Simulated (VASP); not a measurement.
## MgAl2C2: phonons from a supercell

Wanted: whether MgAl2C2 is dynamically stable, and its vibrational spectrum. The start is a cell from a database of measured crystal structures.

Calculated with VASP 6.6.1; PBEsol; plane waves and PAW (Al, Mg, C).

## (1) The structure

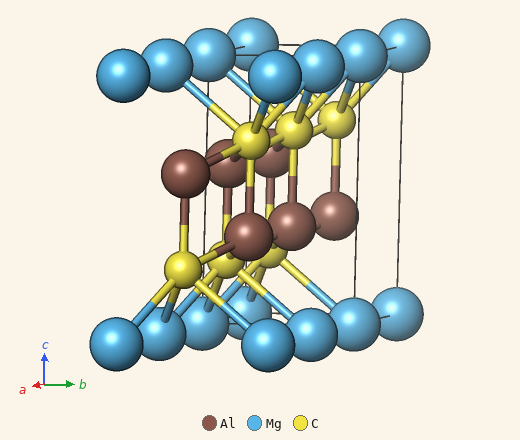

The starting structure, seen slightly off an axis (aluminium brown, magnesium blue, carbon yellow). 3×1×1 cells are drawn. Bonds to atoms that aren't drawn are left out. Some periodic images of atoms are drawn too.

## (2) Relax the host

First cell and atoms are relaxed at a raised cutoff, so that later runs start from this functional's own cell.

The input, INCAR:

```
SYSTEM = MgAl2C2
PREC = Accurate
ENCUT = 520
EDIFF = 1E-06
NELM = 120
ISMEAR = 0
SIGMA = 0.05
LREAL = .FALSE.
ALGO = Normal
GGA = PS
NBANDS = 14
LORBIT = 11
LWAVE = .FALSE.
LCHARG = .FALSE.
KPAR = 4
IBRION = 2
NSW = 40
ISIF = 3
EDIFFG = -0.02
POTIM = 0.4
```

The input, POSCAR:

```
MgAl2C2
1.0
    3.3770000000      0.0000000000      0.0000000000
   -1.6885000000      2.9245677886      0.0000000000
    0.0000000000      0.0000000000      5.8170000000
Al Mg C
2 1 2
Direct
    0.6666666667      0.3333333333      0.6227000000
    0.3333333333      0.6666666667      0.3773000000
    0.0000000000      0.0000000000      0.0000000000
    0.6666666667      0.3333333333      0.2654000000
    0.3333333333      0.6666666667      0.7346000000
```

The input, KPOINTS:

```
Automatic mesh
0
Gamma
6 6 4
0 0 0
```

Potentials, in the order of the species: Al, Mg and C (PBE family, release 64).

Command:

```
mpirun -np 4 vasp_std
```

The program printed:

```text
[banner, memory and clock lines left out]
running    4 mpi-ranks, on    1 nodes
 distrk:  each k-point on    1 cores,    4 groups
 distr:  one band on    1 cores,    1 groups

 POSCAR found type information on POSCAR AlMgC
 POSCAR found :  3 types and       5 ions
|                                                                             |
|               ----> ADVICE to this user running VASP <----                  |
|                                                                             |
|     You enforced a specific xc type in the INCAR file but a different       |
|     [... a line on the potential file left out ...]
|     I HOPE YOU KNOW WHAT YOU ARE DOING!                                     |
|                                                                             |

 LDA part: xc-table for (Slater+PW92), standard interpolation
 POSCAR, INCAR and KPOINTS ok, starting setup
 FFT: planning ... GRIDC
 FFT: planning ... GRID_SOFT
 FFT: planning ... GRID
 WAVECAR not read
 entering main loop
       N       E                     dE             d eps       ncg     rms          rms(c)
DAV:   1     0.270935226478E+02    0.27094E+02   -0.68141E+03   696   0.974E+02
DAV:   2    -0.294728567774E+02   -0.56566E+02   -0.51035E+02   960   0.153E+02
DAV:   3    -0.329124730203E+02   -0.34396E+01   -0.34171E+01   894   0.368E+01
DAV:   4    -0.329550473822E+02   -0.42574E-01   -0.42559E-01   804   0.487E+00
DAV:   5    -0.329557352653E+02   -0.68788E-03   -0.68778E-03   864   0.623E-01    0.938E+00
DAV:   6    -0.292619076964E+02    0.36938E+01   -0.92263E+00   870   0.174E+01    0.311E+00
DAV:   7    -0.291577479389E+02    0.10416E+00   -0.10855E+00   834   0.600E+00    0.199E+00
DAV:   8    -0.291196491453E+02    0.38099E-01   -0.70923E-02   792   0.201E+00    0.451E-01
DAV:   9    -0.291155611010E+02    0.40880E-02   -0.17771E-02   840   0.862E-01    0.152E-01
DAV:  10    -0.291153277304E+02    0.23337E-03   -0.11702E-03   864   0.239E-01    0.682E-02
DAV:  11    -0.291153411157E+02   -0.13385E-04   -0.16009E-04   834   0.953E-02    0.377E-02
DAV:  12    -0.291153215732E+02    0.19542E-04   -0.10130E-04   876   0.585E-02    0.732E-03
DAV:  13    -0.291153208726E+02    0.70059E-06   -0.63126E-06   816   0.161E-02
   1 F= -.29115321E+02 E0= -.29115321E+02  d E =-.291153E+02
 curvature:   0.00 expect dE= 0.000E+00 dE for cont linesearch  0.000E+00
 trial: gam= 0.00000 g(F)=  0.775E+00 g(S)=  0.736E-02 ort = 0.000E+00 (trialstep = 0.100E+01)
 search vector abs. value=  0.783E+00
 bond charge predicted
       N       E                     dE             d eps       ncg     rms          rms(c)
DAV:   1    -0.295693690596E+02   -0.45405E+00   -0.62231E+00   708   0.205E+01    0.537E-01
DAV:   2    -0.295757354827E+02   -0.63664E-02   -0.14612E-01   846   0.272E+00    0.323E-01
DAV:   3    -0.295749203930E+02    0.81509E-03   -0.54151E-03   786   0.502E-01    0.175E-01
DAV:   4    -0.295749092463E+02    0.11147E-04   -0.38216E-04   852   0.133E-01    0.911E-02
DAV:   5    -0.295749083497E+02    0.89655E-06   -0.53295E-05   834   0.522E-02    0.115E-02
DAV:   6    -0.295749077693E+02    0.58046E-06   -0.45339E-06   828   0.151E-02
   2 F= -.29574908E+02 E0= -.29574908E+02  d E =-.459587E+00
[...]
3 F= -.29596264E+02 E0= -.29596264E+02  d E =-.480943E+00
[...]
4 F= -.29602550E+02 E0= -.29602550E+02  d E =-.628593E-02
[...]
5 F= -.29602599E+02 E0= -.29602599E+02  d E =-.633543E-02
[...]
6 F= -.29604395E+02 E0= -.29604395E+02  d E =-.179558E-02
[...]
7 F= -.29604758E+02 E0= -.29604758E+02  d E =-.215900E-02
 curvature:  -1.03 expect dE=-0.133E-03 dE for cont linesearch -0.171E-06
 trial: gam= 0.04656 g(F)=  0.324E-04 g(S)=  0.974E-04 ort = 0.220E-04 (trialstep = 0.118E+01)
 search vector abs. value=  0.138E-03
 bond charge predicted
       N       E                     dE             d eps       ncg     rms          rms(c)
DAV:   1    -0.296049153065E+02   -0.15706E-03   -0.32889E-03   744   0.420E-01    0.306E-02
DAV:   2    -0.296048764005E+02    0.38906E-04   -0.10952E-04   834   0.723E-02    0.165E-02
DAV:   3    -0.296048638074E+02    0.12593E-04   -0.22124E-05   868   0.297E-02    0.513E-03
DAV:   4    -0.296048629209E+02    0.88646E-06   -0.29006E-06   798   0.115E-02
   8 F= -.29604863E+02 E0= -.29604863E+02  d E =-.104859E-03
 trial-energy change:   -0.000105  1 .order   -0.000106   -0.000154   -0.000057
 step:   1.8650(harm=  1.8650)  dis= 0.00158  next Energy=   -29.604880 (dE=-0.122E-03)
 reached required accuracy - stopping structural energy minimisation
```

Wall time 40 s (4 MPI ranks of AMD EPYC 7R43, shared host); peak memory 0.68 GiB; 2.6 min of CPU time.

Lines that name or quote the potential files are left out of all logs, and their timing lines are given in words.

OUTCAR, selected parts (step 2):

```text
ion  position               nearest neighbor table
   1  0.667  0.333  0.623-   5 2.06   5 2.06   5 2.06   4 2.08   2 2.42   2 2.42   2 2.42   3 2.94
                             3 2.94   3 2.94
   2  0.333  0.667  0.377-   4 2.06   4 2.06   4 2.06   5 2.08   1 2.42   1 2.42   1 2.42   3 2.94
                             3 2.94   3 2.94
   3  0.000  0.000  0.000-   4 2.49   5 2.49   4 2.49   5 2.49   4 2.49   5 2.49   1 2.94   2 2.94
                             2 2.94   1 2.94   1 2.94   2 2.94
   4  0.667  0.333  0.265-   2 2.06   2 2.06   2 2.06   1 2.08   3 2.49   3 2.49   3 2.49
   5  0.333  0.667  0.735-   1 2.06   1 2.06   1 2.06   2 2.08   3 2.49   3 2.49   3 2.49

  LATTYP: Found a hexagonal cell.
 ALAT       =     3.3770000000
 C/A-ratio  =     1.7225347942

 Subroutine GETGRP returns: Found 12 space group operations
 (whereof 12 operations were pure point group operations)

The static configuration has the point symmetry D_3d.

 Found     24 irreducible k-points:

   k-points           NKPTS =     24   k-points in BZ     NKDIM =     24   number of bands    NBANDS=     14

   dimension x,y,z NGX =    28 NGY =   28 NGZ =   48
   dimension x,y,z NGXF=    56 NGYF=   56 NGZF=   96

   ENCUT  =  520.0 eV  38.22 Ry    6.18 a.u.   6.28  6.28 10.82*2*pi/ulx,y,z

   NELECT =      16.0000    total number of electrons

 k-points in reciprocal lattice and weights: Automatic mesh
   0.00000000  0.00000000  0.00000000       0.007
   0.16666667 -0.00000000  0.00000000       0.042
   0.33333333 -0.00000000  0.00000000       0.042
   0.50000000  0.00000000  0.00000000       0.021
   0.16666667  0.16666667  0.00000000       0.042
   0.33333333  0.16666667  0.00000000       0.083
   0.33333333  0.33333333  0.00000000       0.014
   0.00000000  0.00000000  0.25000000       0.014
   0.16666667 -0.00000000  0.25000000       0.042
[...]
0.33333333  0.16666667  0.50000000       0.083
   0.33333333  0.33333333  0.50000000       0.014

 average (electrostatic) potential at core
       1 -72.1554       2 -72.1554       3 -33.9409       4 -46.4666       5 -46.4666

 E-fermi :   6.9319

 k-point     1 :       0.0000    0.0000    0.0000
  band No.  band energies     occupation
    ...
      4       5.6218      2.00000
      5       5.6218      2.00000
      6       6.4970      2.00000
      7       6.5176      2.00000
      8       6.5176      2.00000
      9      10.0767      0.00000
     10      11.2316      0.00000
     11      13.3291      0.00000
     12      13.3291      0.00000
     13      13.5242      0.00000
    ...

 k-point     2 :       0.1667   -0.0000    0.0000
  band No.  band energies     occupation
    ...
      4       3.7749      2.00000
      5       5.0815      2.00000
      6       5.1142      2.00000
      7       6.3330      2.00000
      8       6.6984      2.00000
      9      10.9036      0.00000
     10      11.1078      0.00000
     11      12.5324      0.00000
     12      13.7483      0.00000
     13      13.8104      0.00000
    ...

 k-point     3 :       0.3333   -0.0000    0.0000
  band No.  band energies     occupation
    ...
      4       1.7751      2.00000
      5       2.8781      2.00000
      6       4.4047      2.00000
      7       5.8510      2.00000
      8       5.8922      2.00000
      9       9.3234      0.00000
     10      11.2452      0.00000
     11      11.7565      0.00000
     12      13.6545      0.00000
     13      13.6959      0.00000
    ...

  Total        0.0039510      0.0039510     -0.0443536     -0.0000000      0.0000000      0.0000000
  in kB        0.1111198      0.1111198     -1.2474064     -0.0000000      0.0000000      0.0000000
  external PRESSURE =      -0.3417223 kB  Pullay stress =       0.0000000 kB

  energy-cutoff  :      520.00
  volume of cell :       56.97
      direct lattice vectors                 reciprocal lattice vectors
     3.375951288  0.000000000  0.000000000     0.296212805  0.171018543 -0.000000000
    -1.687975644  2.923659577  0.000000000    -0.000000000  0.342037085 -0.000000000
     0.000000000  0.000000000  5.771762896    -0.000000000 -0.000000000  0.173257290

 POSITION                                       TOTAL-FORCE (eV/Angst)
 -----------------------------------------------------------------------------------
      1.68798      0.97455      3.75153         0.000000      0.000000      0.005964
     -0.00000      1.94911      2.02023        -0.000000     -0.000000     -0.005964
      0.00000      0.00000      0.00000         0.000000      0.000000      0.000000
      1.68798      0.97455      1.55447        -0.000000     -0.000000     -0.001688
     -0.00000      1.94911      4.21729         0.000000      0.000000      0.001688
 -----------------------------------------------------------------------------------
    total drift:                                0.000000     -0.000000     -0.000000

  FREE ENERGIE OF THE ION-ELECTRON SYSTEM (eV)
  ---------------------------------------------------
  free  energy   TOTEN  =       -29.6048629209 eV

  energy  without entropy=      -29.6048629209  energy(sigma->0) =      -29.60486292

 reached required accuracy - stopping structural energy minimisation

 total charge
# of ion       s       p       d       tot
------------------------------------------
    1        0.385   0.456   0.000   0.841
    2        0.385   0.456   0.000   0.841
    3        0.148   0.150   0.048   0.346
    4        0.830   1.569   0.000   2.400
    5        0.830   1.569   0.000   2.400
--------------------------------------------------
tot          2.578   4.201   0.048   6.826

[... 3 further parts left out ...]
```

CONTCAR:

```
MgAl2C2
   1.00000000000000
     3.3759512880266285    0.0000000000000000    0.0000000000000000
    -1.6879756440133142    2.9236595773897842    0.0000000000000000
     0.0000000000000000    0.0000000000000000    5.7717628955251072
  Al              Mg              C
     2     1     2
Direct
     0.6666666667000030    0.3333333332999970    0.6499798526003208
     0.3333333332999970    0.6666666667000030    0.3500201473996793
     0.0000000000000000    0.0000000000000000    0.0000000000000000
     0.6666666667000030    0.3333333332999970    0.2693240608150511
     0.3333333332999970    0.6666666667000030    0.7306759391849489
```

The gap is read on the k-mesh alone, so it is an upper bound where the band edges lie off the mesh. The PAW data sets were made with PBE, which is usual practice but a small mismatch for other functionals. The run keeps the 12 symmetry operations of its start, so it cannot find a distortion of lower symmetry.

Step by step:

| step | energy less that of the first step (eV) | largest force (eV/Å) | pressure (GPa) | volume (Å³) |
| --- | --- | --- | --- | --- |
| 1 | 0.0000 | 3.0575 | 0.57 | 57.45 |
| 2 | -0.4596 | 0.6571 | -1.57 | 57.72 |
| 3 | -0.4809 | 0.1500 | -1.76 | 57.80 |
| 4 | -0.4872 | 0.1677 | 0.54 | 56.91 |
| 5 | -0.4873 | 0.1659 | 0.33 | 56.98 |
| 6 | -0.4891 | 0.0671 | 0.11 | 56.99 |
| 7 | -0.4894 | 0.0205 | -0.04 | 56.99 |
| 8 | -0.4895 | 0.0060 | -0.03 | 56.97 |

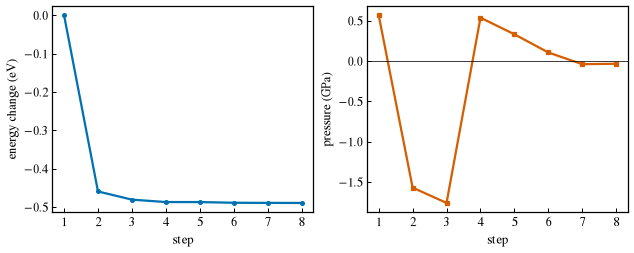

Energy and pressure along the relaxation.

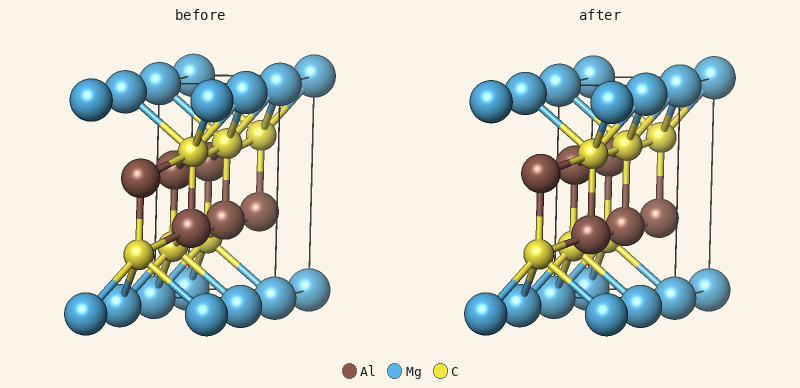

The structure before and after the relaxation, drawn at the same scale. Bonds to atoms that aren't drawn are left out.

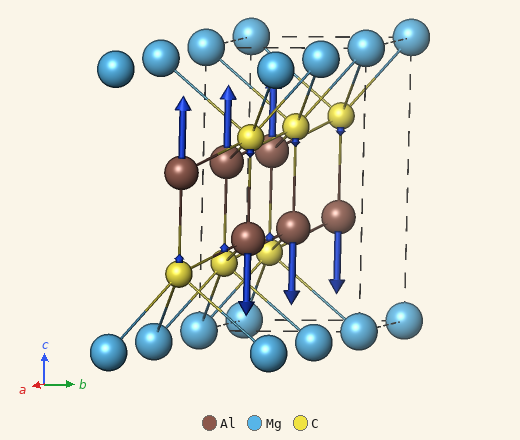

Displacements in the relaxation, exaggerated, measured against the changing cell; the longest in the cell stands for 0.16 Å. Bonds to atoms that aren't drawn are left out. 3×1×1 cells are drawn. Some periodic images of atoms are drawn too.

| conventional cell, symmetrised | before | after | change |
| --- | --- | --- | --- |
| a (Å) | 3.377 | 3.376 | -0.0 % |
| b (Å) | 3.377 | 3.376 | -0.0 % |
| c (Å) | 5.817 | 5.772 | -0.8 % |
| volume (Å³/atom) | 11.49 | 11.39 | -0.8 % |

The atoms that moved most (Å, as changes of fractional coordinates times the final cell):

| atom | dx | dy | dz | length |
| --- | --- | --- | --- | --- |
| Al2 | 0.000 | 0.000 | -0.157 | 0.157 |
| Al1 | 0.000 | 0.000 | 0.157 | 0.157 |
| C5 | 0.000 | 0.000 | -0.023 | 0.023 |
| C4 | 0.000 | 0.000 | 0.023 | 0.023 |

Final coordinates:

```xyz
5
Lattice="3.3760 0.0000 0.0000 -1.6880 2.9237 0.0000 0.0000 0.0000 5.7718" Properties=species:S:1:pos:R:3 pbc="T T T"
Al    1.6880    0.9746    3.7515
Al    0.0000    1.9491    2.0202
Mg    0.0000    0.0000    0.0000
C     1.6880    0.9746    1.5545
C     0.0000    1.9491    4.2173
```

A gap read on the k-mesh alone can miss the band edges.

This step gave:

| Item | Value |
| --- | --- |
| electronic cycles | 48 |
| electrons | 16 |
| free energy (TOTEN) | -29.60 eV |
| Fermi energy | 6.932 eV |
| pressure | -0.03417 GPa |
| metallic | no |
| gap on the k-mesh | 1.780 eV |
| least direct gap on the k-mesh | 2.975 eV |

The run ended after 8 ionic steps, 0.490 eV below its first step, once forces and stress met EDIFFG = -0.02.

(Continued in part 2 of 4.)

[Lines on the potential files, build, host, timing and source positions are cut from VASP's logs without a mark.]

[Logs are printed without paths, hosts, clocks, repeated set-up lines and the standing remarks that a program may print on its own settings, such as how far it seeks lower states.]

[Hosts, paths, dates, database ids (printed as entryN), source tags and the programs' standing remarks are cut or masked in the printed files.]

[Runs that stopped without an error message from VASP are left out.]
